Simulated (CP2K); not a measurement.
# AsF3 (SMILES F[As](F)F): PBE0/TZV2P-MOLOPT-PBE0-GTH (core potential)

Aim: the energy change on altering one bond length of AsF3 at PBE0/TZV2P-MOLOPT-PBE0-GTH (core potential), from 2 runs. 

The results are computed with CP2K 2026.2.

**Measured values to compare with.**

From NIST CCCBDB, for the gas: dipole moment 2.59 D.

How close the calculation comes is told below.

## 1. The molecule

The species is AsF3 (4 atoms), meant as a singlet with charge 0. As SMILES, `F[As](F)F`. The coordinates come from a PBE0-D4/def2-TZVP relaxation.

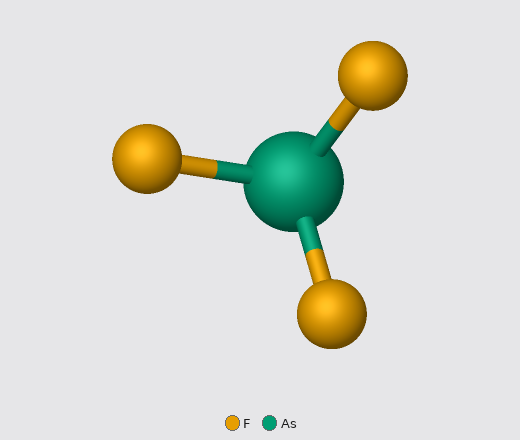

Viewed from a chosen angle; fluorine amber, arsenic teal.

## 2. A single-point energy at PBE0/TZV2P-MOLOPT-PBE0-GTH (core potential)

The input, job.inp:

```
&GLOBAL
 PROJECT job
 RUN_TYPE ENERGY
 PRINT_LEVEL MEDIUM
&END GLOBAL
&FORCE_EVAL
 METHOD Quickstep
 &DFT
  BASIS_SET_FILE_NAME BASIS_MOLOPT_UZH
  BASIS_SET_FILE_NAME BASIS_ADMM_UZH
  POTENTIAL_FILE_NAME POTENTIAL_UZH
  &QS
   METHOD GPW
   EPS_DEFAULT 1.0E-10
  &END QS
  &MGRID
   CUTOFF 400
   REL_CUTOFF 50
   NGRIDS 4
  &END MGRID
  ! cluster boundary conditions
  &POISSON
   PERIODIC NONE
   POISSON_SOLVER MULTIPOLE
  &END POISSON
  ! self-consistent field
  &SCF
   SCF_GUESS ATOMIC
   EPS_SCF 1.0E-06
   MAX_SCF 40
   &OT
    MINIMIZER DIIS
    PRECONDITIONER FULL_ALL
   &END OT
   &OUTER_SCF
    EPS_SCF 1.0E-06
    MAX_SCF 10
   &END OUTER_SCF
  &END SCF
  ! exchange and correlation
  &XC
   &XC_FUNCTIONAL
    &PBE
     SCALE_X 0.75
     SCALE_C 1.0
    &END PBE
   &END XC_FUNCTIONAL
   ! exact exchange
   &HF
    FRACTION 0.25
    &SCREENING
     EPS_SCHWARZ 1.0E-09
    &END SCREENING
    &MEMORY
     MAX_MEMORY 1050
    &END MEMORY
   &END HF
  &END XC
  &AUXILIARY_DENSITY_MATRIX_METHOD
   ADMM_TYPE ADMMS
   EXCH_CORRECTION_FUNC PBEX
  &END AUXILIARY_DENSITY_MATRIX_METHOD
  &PRINT
   &MOMENTS
    PERIODIC F
    REFERENCE COM
    MAX_MOMENT 1
   &END MOMENTS
   &MO_CUBES
    NLUMO 3
    NHOMO -1
    WRITE_CUBE F
   &END MO_CUBES
   &HIRSHFELD OFF
   &END HIRSHFELD
  &END PRINT
 &END DFT
 ! structure
 &SUBSYS
  ! vacuum box
  &CELL
   ABC 8.7 8.8 9.5
   PERIODIC NONE
  &END CELL
  &COORD
   SCALED T
   F    0.40610575   0.54145057   0.63089105
   As   0.40425747   0.44453807   0.47423000
   F    0.59574253   0.39809602   0.47558684
   F    0.42331379   0.60190398   0.36910895
  &END COORD
  &KIND F
   BASIS_SET ORB TZV2P-MOLOPT-PBE0-GTH-q7
   BASIS_SET AUX_FIT admm-tzp-q7
   POTENTIAL GTH-PBE0-q7
  &END KIND
  &KIND As
   BASIS_SET ORB TZV2P-MOLOPT-PBE0-GTH-q5
   BASIS_SET AUX_FIT admm-tzp-q5
   POTENTIAL GTH-PBE0-q5
  &END KIND
 &END SUBSYS
&END FORCE_EVAL
```

Started as:

```bash
$ OMP_NUM_THREADS=1 cp2k.psmp job.inp > job.out
```

Standard output:

```text
CP2K| version string:                                       CP2K version 2026.2
[...]
 GLOBAL| Method name                                                        CP2K
[...]
 GLOBAL| Run type                                                         ENERGY
[...]
 DFT| Spin restricted Kohn-Sham (RKS) calculation                            RKS
 DFT| Multiplicity                                                             1
[...]
 DFT| Charge                                                                   0
[...]
 FUNCTIONAL| PBE:
 QS| Method:                                                                 GPW
[...]
 QS| Density cutoff [a.u.]:                                                200.0
[...]
 QS| Relative density cutoff [a.u.]:                                        25.0
[...]
                             - Atoms:                                          4
[...]
                             - Spherical basis functions:                    116
[...]
 Number of electrons:                                                         26
[...]
     1 OT DIIS     0.15E+00    2.3     0.18379827       -75.8096160332 -7.58E+01
[...]
     3 OT DIIS     0.15E+00    1.8     0.00000022       -78.9649670438 -6.28E-10
  *** SCF run converged in     3 steps ***
[...]
  Overlap energy of the core charge distribution:               0.00000014502065
  Self energy of the core charge distribution:               -210.58823556138938
  Core Hamiltonian energy:                                     57.54637681119395
  Hartree energy:                                              89.55929305456165
  Exchange-correlation energy:                                -11.88678650535612
  Hartree-Fock Exchange energy:                                -3.59561498778199
  Total energy:                                               -78.96496704375123
[...]
                     Mulliken Population Analysis
 #  Atom  Element  Kind  Atomic population                           Net charge
       1     F        1          7.328259                             -0.328259
       2     As       2          4.015529                              0.984471
       3     F        1          7.328180                             -0.328180
       4     F        1          7.328032                             -0.328032
 # Total charge                             26.000000                 -0.000000
[...]
  Dipole moment [Debye]
    X= -0.1866244E+01 Y= -0.1855630E+01 Z= -0.5131783E+00  Total=      2.6813396
[...]
 HOMO - LUMO gap [eV] :    8.997402
 ENERGY| Total FORCE_EVAL ( QS ) energy [hartree]            -78.964967043751230
[...]
```

Wall time 80 s (1 thread of Arm Neoverse V1, shared host); peak memory 0.72 GiB.

## 3. The distorted shape at the same level

The input, qs.inp:

```
&GLOBAL
 PROJECT_NAME qs
 RUN_TYPE ENERGY
 PRINT_LEVEL MEDIUM
&END GLOBAL

&FORCE_EVAL
 METHOD Quickstep
 &DFT
  BASIS_SET_FILE_NAME BASIS_MOLOPT_UZH
  BASIS_SET_FILE_NAME BASIS_ADMM_UZH
  POTENTIAL_FILE_NAME POTENTIAL_UZH
  &QS
   METHOD GPW
   EPS_DEFAULT 1.0E-10
  &END QS
  &MGRID
   CUTOFF 400
   REL_CUTOFF 50
   NGRIDS 4
  &END MGRID
  &POISSON
   PERIODIC NONE
   POISSON_SOLVER MULTIPOLE
  &END POISSON
  ! self-consistent field
  &SCF
   SCF_GUESS ATOMIC
   EPS_SCF 1.0E-06
   MAX_SCF 100
   ADDED_MOS 3
   &DIAGONALIZATION
    ALGORITHM STANDARD
   &END DIAGONALIZATION
   &MIXING
    METHOD DIRECT_P_MIXING
    ALPHA 0.4
   &END MIXING
  &END SCF
  &XC
   &XC_FUNCTIONAL
    &PBE
     SCALE_X 0.75
     SCALE_C 1.0
    &END PBE
   &END XC_FUNCTIONAL
   &HF
    FRACTION 0.25
    &SCREENING
     EPS_SCHWARZ 1.0E-09
    &END SCREENING
    &MEMORY
     MAX_MEMORY 1050
    &END MEMORY
   &END HF
  &END XC
  &AUXILIARY_DENSITY_MATRIX_METHOD
   ADMM_TYPE ADMMS
   EXCH_CORRECTION_FUNC PBEX
  &END AUXILIARY_DENSITY_MATRIX_METHOD
  &PRINT
   &MOMENTS
    PERIODIC F
    REFERENCE COM
    MAX_MOMENT 1
   &END MOMENTS
   &MO ON
    ENERGIES T
    OCCUPATION_NUMBERS T
    NDIGITS 6
    &EACH
     QS_SCF 0
    &END EACH
    ADD_LAST NUMERIC
   &END MO
   &HIRSHFELD OFF
   &END HIRSHFELD
  &END PRINT
 &END DFT
 ! atoms, cell and kinds
 &SUBSYS
  ! vacuum box
  &CELL
   ABC 8.7 8.8 9.7
   PERIODIC NONE
  &END CELL
  &COORD
   F     -0.443458     0.523517     1.585896
   As    -0.461950    -0.457240    -0.125630
   F      1.203970    -0.865930    -0.112740
   F     -0.296160     0.927580    -1.124280
  &END COORD
  &TOPOLOGY
   &CENTER_COORDINATES
   &END CENTER_COORDINATES
  &END TOPOLOGY
  &KIND F
   BASIS_SET ORB TZV2P-MOLOPT-PBE0-GTH-q7
   BASIS_SET AUX_FIT admm-tzp-q7
   POTENTIAL GTH-PBE0-q7
  &END KIND
  &KIND As
   BASIS_SET ORB TZV2P-MOLOPT-PBE0-GTH-q5
   BASIS_SET AUX_FIT admm-tzp-q5
   POTENTIAL GTH-PBE0-q5
  &END KIND
 &END SUBSYS
&END FORCE_EVAL
```

Started as:

```bash
$ OMP_NUM_THREADS=1 cp2k.psmp -i qs.inp > qs.out 2>&1
```

Standard output:

```text
CP2K| version string:                                       CP2K version 2026.2
[...]
 GLOBAL| Method name                                                        CP2K
[...]
 GLOBAL| Run type                                                         ENERGY
[...]
 DFT| Spin restricted Kohn-Sham (RKS) calculation                            RKS
 DFT| Multiplicity                                                             1
[...]
 DFT| Charge                                                                   0
[...]
 FUNCTIONAL| PBE:
 QS| Method:                                                                 GPW
[...]
 QS| Density cutoff [a.u.]:                                                200.0
[...]
 QS| Relative density cutoff [a.u.]:                                        25.0
[...]
                             - Atoms:                                          4
[...]
                             - Spherical basis functions:                    116
[...]
 Number of electrons:                                                         26
[...]
     1 P_Mix/Diag. 0.40E+00    2.3     2.34234359       -75.3591219356 -7.54E+01
[...]
    17 DIIS/Diag.  0.14E-05    1.8     0.00000048       -78.9439791624 -6.18E-12
  *** SCF run converged in    17 steps ***
[...]
  Overlap energy of the core charge distribution:               0.00000009683486
  Self energy of the core charge distribution:               -210.58823556138938
  Core Hamiltonian energy:                                     57.27895979175188
  Hartree energy:                                              89.76630062311676
  Exchange-correlation energy:                                -11.83001906523727
  Hartree-Fock Exchange energy:                                -3.57098504751203
  Total energy:                                               -78.94397916243517
[...]
                     Mulliken Population Analysis
 #  Atom  Element  Kind  Atomic population                           Net charge
       1     F        1          7.426952                             -0.426952
       2     As       2          3.956101                              1.043899
       3     F        1          7.308546                             -0.308546
       4     F        1          7.308401                             -0.308401
 # Total charge                             26.000000                 -0.000000
[...]
  Dipole moment [Debye]
    X= -0.1782210E+01 Y= -0.2514368E+01 Z= -0.1798227E+01  Total=      3.5681840
 ENERGY| Total FORCE_EVAL ( QS ) energy [hartree]            -78.943979162435170
[...]
```

It took 32 s on 1 thread of Arm Neoverse V1, shared host; peak memory 0.73 GiB.

## 4. Summary of results

At PBE0/TZV2P-MOLOPT-PBE0-GTH (core potential):

| quantity | value |
| --- | --- |
| first shape: total energy | -78.96497 Eh |
| first shape: dipole moment | 2.68 D |
| first shape: HOMO energy | -10.08 eV |
| first shape: LUMO energy | -1.08 eV |
| first shape: HOMO–LUMO gap | 9.00 eV |
| distorted shape: total energy | -78.94398 Eh |
| distorted shape: dipole moment | 3.57 D |
| distorted shape: HOMO energy | -10.32 eV |
| distorted shape: LUMO energy | -2.27 eV |
| distorted shape: HOMO–LUMO gap | 8.05 eV |
| energy change with the F1–As2 bond stretched from 1.715 to 1.973 Å | 0.571 eV |

With the F1–As2 bond stretched from 1.715 to 1.973 Å the energy rises by 0.57 eV (55.1 kJ/mol). The measured dipole moment is 2.59 D (NIST CCCBDB); the computed value is 0.09 D (4 %) too high.
